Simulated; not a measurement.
## CH5S2 (charge +1): single-point calculation

- system: CH5S2, charge +1
- method: RKS wB97M-V/def2-TZVPP

The geometry is a minimum found at another level. The geometry comes from this level: PBE0-D4/def2-TZVP.

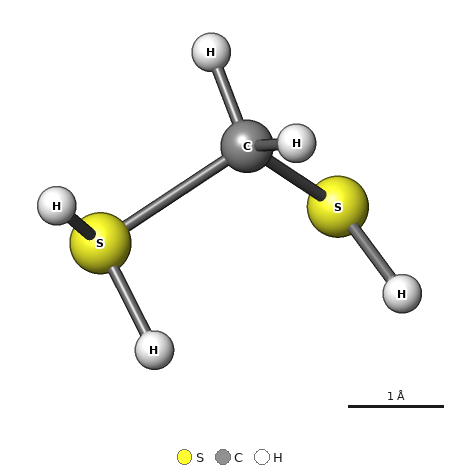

Figure 1. The structure as given in the input (ball-and-stick view, seen at a tilt). Bond lengths as drawn: C–H 1.09 Å, C–S 1.78 to 1.86 Å and H–S 1.34 to 1.36 Å.

The input
```yaml
crystal:
  periodic: [false, false, false]
  atoms:
    - {symbol: S, position_ang: [-1.847871, 0.369783, 0.162333]}
    - {symbol: C, position_ang: [-0.093936, 0.554570, 0.364663]}
    - {symbol: S, position_ang: [0.706950, -1.125355, 0.377176]}
    - {symbol: H, position_ang: [-1.839616, 0.345414, -1.182350]}
    - {symbol: H, position_ang: [0.394149, 1.166353, -0.390624]}
    - {symbol: H, position_ang: [0.112580, 0.945703, 1.361915]}
    - {symbol: H, position_ang: [2.023960, -0.825538, 0.234379]}
    - {symbol: H, position_ang: [0.543784, -1.430930, -0.927491]}
basis:
  gaussian: {orbitals: def2-TZVPP}
total_charge: 1
hamiltonian: {xc: {name: wB97M-V}}
```

Machine: 2 threads of Arm Neoverse V2, 23 GiB of memory available, shared host.

Run as:
```bash
dft run in.yaml --threads 2 --pin off --events-out ev --progress --plain --max-ram 4352MiB
```

Log
```
Functional definition: wB97M-V
  name "wB97M-V"
  cite "Mardirossian & Head-Gordon, J. Chem. Phys. 144, 214110 (2016) doi:10.1063/1.4952647"
  cite "Becke, J. Chem. Phys. 107, 8554 (1997) doi:10.1063/1.475007"
  cite "Vydrov & Van Voorhis, J. Chem. Phys. 133, 244103 (2010) doi:10.1063/1.3521275"
  # Of w^i u^j: cxij and so on, Table III.
  parameter omega = 0.3/bohr
  parameter cx = 0.15
  parameter cx01 = 1.007
  parameter cx10 = 0.259
  parameter css00 = 0.443
  parameter css04 = -1.437
  parameter css10 = -4.535
  parameter css20 = -3.390
  parameter css43 = 4.278
  parameter cos00 = 1.000
  parameter cos10 = 1.358
  parameter cos20 = 2.924
  parameter cos21 = -8.812
  parameter cos60 = -1.390
  parameter cos61 = 9.142
  parameter b = 6.0
  parameter c = 0.01
  gx(w, u) = 1 - cx + cx01*u + cx10*w
  gss(w, u) = css00 + css04*u^4 + css10*w + css20*w^2 + css43*w^4*u^3
  gos(w, u) = cos00 + cos10*w + (cos20 + cos21*u)*w^2 + (cos60 + cos61*u)*w^6
  exchange = spin_sum(e_x_unif_sr(omega)*gx(b97_w, b97_u_x)) + cx*exact_x_sr(omega) + exact_x_lr(omega)
  correlation = spin_sum(e_c_pw_mod_same_spin*gss(b97_w, b97_u_same))
      + integral(e_c_pw_mod_opposite_spin*gos(b97_w_opposite, b97_u_opposite)) + vv10(b, c)
1057 factors; their error is unknown
233 factors; integrals over basis functions are off by at most 1.2e-5 eV
mean field evaluation 1: about -22776.5582 eV, gradient 3.9e1 eV
mean field evaluation 2: about -22777.7306 eV, gradient 3.3e1 eV
mean field evaluation 4: about -22780.1922 eV, gradient 1.1e0 eV
mean field evaluation 8: about -22780.2019 eV, gradient 2.9e-1 eV
mean field evaluation 16: about -22780.2020 eV, gradient 7.1e-5 eV
mean field -22780.20198880 eV, -837.1569821130 hartree, gradient 7.1e-5 eV, S^2 0.000000; 0 other end points of the search recorded, 0 dependent functions left out
reference -22780.20203006 eV, -837.1569836293 hartree; 21, 21 occupied and 164, 164 virtual orbitals, 1057 factors
Total energy: -22780.20203006 eV, -837.1569836293 hartree
```

Results in brief

```tsv
quantity	value
outcome	converged
total energy	−22780.2020 eV
SCF solution under orbital rotations	stable
wall time	8 s (CPU time 16 s)
peak memory	0.5 GiB
```
